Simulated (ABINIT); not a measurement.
## Positron calculation of GaGe (part 1 of 2)

System: GaGe (2 atoms in the cell).
Method: Kohn-Sham DFT of a periodic cell, PBEsol, JTH PAW PBE v2.0, no spin polarisation (ABINIT 10.8.3).

The structure derives from a Materials Project entry. The geometry was changed: volume scaled by 0.96.

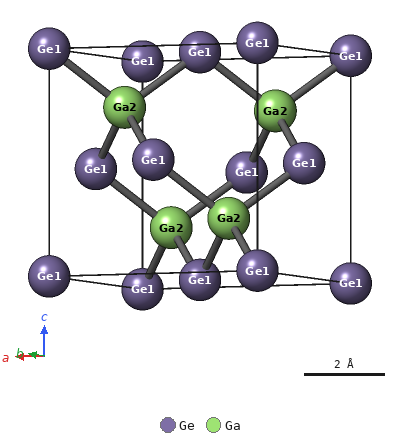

Figure 1. The structure as given in the input (ball-and-stick view of the cell 4 times as large as that of the calculation, set on its symmetry axes, seen at an oblique angle; atoms are numbered from 1 in the order of the input). An atom can appear more than once, as a periodic image.

## Input
```
# Datasets
ndtset 2

# Pseudopotentials
pp_dirpath "./"
pseudos "Ge.GGA_PBE-JTH.xml, Ga.GGA_PBE-JTH.xml"

# Structure
structure "poscar:POSCAR"
natom 2
chkprim 0
chksymtnons 0
tolsym 1.0e-6

# Plane-wave basis
ecut 22.0
pawecutdg 44.0

# Exchange and correlation
ixc -116133

# SCF cycle
nstep 80

# Output
iomode 3
prteig 0
prtebands 0
prtwf 0

# Dataset 1: electrons
kptopt1 1
ngkpt1 6 6 6
nshiftk1 1
shiftk1 0.0 0.0 0.0
nband1 18
occopt1 3
tsmear1 0.05 eV
tolvrs1 1.0e-10
prtden1 1

# Dataset 2: positron in the electrons' density
positron2 1
ixcpositron2 11
getden2 1
kptopt2 0
nkpt2 1
kpt2 0.0 0.0 0.0
nband2 1
occopt2 2
occ2 1.0
posocc2 1.0
toldfe2 1.0e-7
nline2 10
nnsclo2 2
optforces2 0
optstress2 0
prtden2 0
```

## File POSCAR
```
GaGe
1.0
    0.0000000000      2.8586791449      2.8586791449
    2.8586791449      0.0000000000      2.8586791449
    2.8586791449      2.8586791449      0.0000000000
Ge Ga
1 1
Direct
    0.0000000000      0.0000000000      0.0000000000  Ge
    0.2500000000      0.2500000000      0.2500000000  Ga
```

Launch command:
```bash
abinit run.abi > log 2>&1
```

## Log
```
.Version 10.8.3 of ABINIT
 DATASET    1 : space group F-4 3 m (#216); Bravais cF (face-center cubic)
================================================================================
 Values of the parameters that define the memory need for DATASET  1.
     intxc =       0    ionmov =       0      iscf =      17    lmnmax =      18
     lnmax =       6     mgfft =      36  mpssoang =       3    mqgrid =    3001
     natom =       2  nloc_mem =       2    nspden =       1   nspinor =       1
    nsppol =       1      nsym =      24    n1xccc =       1    ntypat =       2
    occopt =       3   xclevel =       2
       mpw =        1567          nfft =       46656          nkpt =          16
 PAW method is used; the additional fine FFT grid is defined by:
   mgfftf=        48    nfftf =    110592
================================================================================
================================================================================

 DATASET    2 : space group F-4 3 m (#216); Bravais cF (face-center cubic)
================================================================================
 Values of the parameters that define the memory need for DATASET  2.
     intxc =       0    ionmov =       0      iscf =      17    lmnmax =      18
     lnmax =       6     mgfft =      36  mpssoang =       3    mqgrid =    3001
     natom =       2  nloc_mem =       2    nspden =       1   nspinor =       1
    nsppol =       1      nsym =      24    n1xccc =       1    ntypat =       2
    occopt =       2   xclevel =       2
       mpw =         736          nfft =       46656          nkpt =           1
 PAW method is used; the additional fine FFT grid is defined by:
   mgfftf=        48    nfftf =    110592
================================================================================
================================================================================

--------------------------------------------------------------------------------
------------- Echo of variables that govern the present computation ------------
--------------------------------------------------------------------------------
 -outvars: echo values of preprocessed input variables --------
            acell      1.0000000000E+00  1.0000000000E+00  1.0000000000E+00 Bohr
              amu      7.26100000E+01  6.97230000E+01
          chkprim           0
      chksymtnons           0
             ecut      2.20000000E+01 Hartree
           getden1          0
           getden2          1
              ixc     -116133
      ixcpositron1          1
      ixcpositron2         11
           jdtset        1    2
           kptopt1          1
           kptopt2          0
         kptrlatt        6    0    0      0    6    0      0    0    6
          kptrlen1     4.58385139E+01
          kptrlen2     3.00000000E+01
            natom           2
            nband1         18
            nband2          1
           ndtset           2
            ngfft          36      36      36
          ngfftdg          48      48      48
             nkpt1         16
             nkpt2          1
            nline1          4
            nline2         10
           nnsclo1          0
           nnsclo2          2
            nstep          80
             nsym          24
           ntypat           2
           occopt1          3
           occopt2          2
        optforces1          2
        optforces2          0
        optstress1          1
        optstress2          0
        pawecutdg      4.40000000E+01 Hartree
         positron1          0
         positron2          1
           prtden1          1
           prtden2          0
        prtebands           0
           prteig           0
            prtwf           0
            rprim      0.0000000000E+00  5.4021206657E+00  5.4021206657E+00
                       5.4021206657E+00  0.0000000000E+00  5.4021206657E+00
                       5.4021206657E+00  5.4021206657E+00  0.0000000000E+00
           shiftk1     0.00000000E+00  0.00000000E+00  0.00000000E+00
           shiftk2     5.00000000E-01  5.00000000E-01  5.00000000E-01
          spgroup         216
           toldfe1     0.00000000E+00 Hartree
           toldfe2     1.00000000E-07 Hartree
           tolsym      1.00000000E-06
           tolvrs1     1.00000000E-10
           tolvrs2     0.00000000E+00
           tsmear1     1.83746611E-03 Hartree
           tsmear2     1.00000000E-02 Hartree
            typat      1  2
           useylm           1
           xangst      0.0000000000E+00  0.0000000000E+00  0.0000000000E+00
                       1.4293395724E+00  1.4293395724E+00  1.4293395725E+00
            xcart      0.0000000000E+00  0.0000000000E+00  0.0000000000E+00
                       2.7010603329E+00  2.7010603329E+00  2.7010603329E+00
             xred      0.0000000000E+00  0.0000000000E+00  0.0000000000E+00
                       2.5000000000E-01  2.5000000000E-01  2.5000000000E-01
            znucl       32.00000   31.00000

================================================================================

 chkinp: Checking input parameters for consistency, jdtset=   1.

 chkinp: Checking input parameters for consistency, jdtset=   2.

================================================================================
== DATASET  1 ==================================================================

--- !DatasetInfo
iteration_state: {dtset: 1, }
dimensions: {natom: 2, nkpt: 16, mband: 18, nsppol: 1, nspinor: 1, nspden: 1, mpw: 1567, }
cutoff_energies: {ecut:  22.0, pawecutdg:  44.0, }
electrons: {nelect:   2.70000000E+01, charge:   0.00000000E+00, occopt:   3.00000000E+00, tsmear:   1.83746611E-03, }
meta: {optdriver: 0, ionmov: 0, optcell: 0, iscf: 17, paral_kgb: 0, }
...

 Real(R)+Recip(G) space primitive vectors, cartesian coordinates (Bohr,Bohr^-1):
 R(1)=  0.0000000  5.4021207  5.4021207  G(1)= -0.0925562  0.0925562  0.0925562
 R(2)=  5.4021207  0.0000000  5.4021207  G(2)=  0.0925562 -0.0925562  0.0925562
 R(3)=  5.4021207  5.4021207  0.0000000  G(3)=  0.0925562  0.0925562 -0.0925562
 Unit cell volume ucvol=  3.1529918E+02 bohr^3
 Angles (23,13,12)=  6.00000000E+01  6.00000000E+01  6.00000000E+01 degrees

 Coarse grid specifications (used for wave-functions):

 getcut: wavevector=  0.0000  0.0000  0.0000  ngfft=  36  36  36
         ecut(hartree)=     22.000   => boxcut(ratio)=   2.23176

 getcut : COMMENT -
  Note that boxcut > 2.2 ; recall that boxcut=Gcut(box)/Gcut(sphere) = 2
  is sufficient for exact treatment of convolution.
  Such a large boxcut is a waste : you could raise ecut
  e.g. ecut=   27.394047 Hartrees makes boxcut=2

 Fine grid specifications (used for densities):

 getcut: wavevector=  0.0000  0.0000  0.0000  ngfft=  48  48  48
         ecut(hartree)=     44.000   => boxcut(ratio)=   2.10412

--- Pseudopotential description ------------------------------------------------
- pspini: atom type   1  psp file is ./Ge.GGA_PBE-JTH.xml
 Pseudopotential format is: paw10
 basis_size (lnmax)=  6 (lmn_size= 18), orbitals=   0   0   1   1   2   2
 Spheres core radius: rc_sph= 2.30476891
 Shapefunction is SIN type: shapef(r)=[sin(pi*r/rshp)/(pi*r/rshp)]**2
 Radius for shape functions =  1.99988291
 Compensation charge density is not taken into account in XC energy/potential

- pspini: atom type   2  psp file is ./Ga.GGA_PBE-JTH.xml
 Pseudopotential format is: paw10
 basis_size (lnmax)=  6 (lmn_size= 18), orbitals=   0   0   1   1   2   2
 Spheres core radius: rc_sph= 2.10359248
 Shapefunction is BESSEL type: shapef(r,l)=aa(1,l)*jl(q(1,l)*r)+aa(2,l)*jl(q(2,l)*r)
 Radius for shape functions =  1.80829011
 Compensation charge density is not taken into account in XC energy/potential

   1.18479148E+03                                ecore*ucvol(ha*bohr**3)
--------------------------------------------------------------------------------

================================================================================

--- !BeginCycle
iteration_state: {dtset: 1, }
solver: {iscf: 17, nstep: 80, nline: 4, wfoptalg: 10, }
tolerances: {tolvrs: 1.00E-10, }
...

     iter   Etot(hartree)      deltaE(h)  residm     nres2
 ETOT  1  -174.23972856334    -1.742E+02 1.699E+00 2.279E+00
 ETOT  2  -174.60785098384    -3.681E-01 1.486E-01 4.827E-01
 ETOT  3  -174.60526221501     2.589E-03 8.748E-02 8.688E-02
 ETOT  4  -174.60510167093     1.605E-04 6.078E-03 6.417E-03
 ETOT  5  -174.60512967036    -2.800E-05 2.422E-03 1.411E-03
 ETOT  6  -174.60513402260    -4.352E-06 7.387E-04 2.772E-04
 ETOT  7  -174.60513459105    -5.684E-07 7.135E-04 5.033E-05
 ETOT  8  -174.60513446457     1.265E-07 2.717E-05 8.073E-06
 ETOT  9  -174.60513445779     6.776E-09 6.846E-05 2.396E-07
 ETOT 10  -174.60513446044    -2.647E-09 8.403E-06 2.170E-08
 ETOT 11  -174.60513446056    -1.204E-10 5.202E-06 1.885E-09
 ETOT 12  -174.60513446057    -7.759E-12 1.006E-05 3.143E-10
 ETOT 13  -174.60513446056     3.070E-12 1.129E-06 1.022E-10
 ETOT 14  -174.60513446056     6.537E-13 2.337E-06 1.180E-11

 At SCF step   14       nres2   =  1.18E-11 < tolvrs=  1.00E-10 =>converged.

 Cartesian components of stress tensor (hartree/bohr^3)
  sigma(1 1)=  2.25911637E-05  sigma(3 2)=  0.00000000E+00
  sigma(2 2)=  2.25911637E-05  sigma(3 1)=  0.00000000E+00
  sigma(3 3)=  2.25911637E-05  sigma(2 1)=  0.00000000E+00

--- !ResultsGS
iteration_state: {dtset: 1, }
comment   : Summary of ground state results
lattice_vectors:
- [  0.0000000,   5.4021207,   5.4021207, ]
- [  5.4021207,   0.0000000,   5.4021207, ]
- [  5.4021207,   5.4021207,   0.0000000, ]
lattice_lengths: [   7.63975,    7.63975,    7.63975, ]
lattice_angles: [ 60.000,  60.000,  60.000, ] # degrees, (23, 13, 12)
lattice_volume:   3.1529918E+02
convergence: {deltae:  6.537E-13, res2:  1.180E-11, residm:  2.337E-06, diffor: null, }
etotal    :  -1.74605134E+02
entropy   :   0.00000000E+00
fermie    :   1.50437900E-01
cartesian_stress_tensor: # hartree/bohr^3
- [  2.25911637E-05,   0.00000000E+00,   0.00000000E+00, ]
- [  0.00000000E+00,   2.25911637E-05,   0.00000000E+00, ]
- [  0.00000000E+00,   0.00000000E+00,   2.25911637E-05, ]
pressure_GPa:  -6.6465E-01
xred      :
- [  0.0000E+00,   0.0000E+00,   0.0000E+00, Ge]
- [  2.5000E-01,   2.5000E-01,   2.5000E-01, Ga]
cartesian_forces: # hartree/bohr
- [ -2.92056011E-31,   9.73520035E-32,   9.73520035E-32, ]
- [  2.92056011E-31,  -9.73520035E-32,  -9.73520035E-32, ]
force_length_stats: {min:   3.22880068E-31, max:   3.22880068E-31, mean:   3.22880068E-31, }
...

 Integrated electronic density in atomic spheres:
 ------------------------------------------------
 Atom  Sphere_radius  Integrated_density
    1        2.30477         12.31435659
    2        2.10359         11.05969000

================================================================================

 ----iterations are completed or convergence reached----
```

The ABINIT run behind this (2 atoms in its input) needed 21 s on one thread of Arm Neoverse V2. The host was shared, so the time is rough.
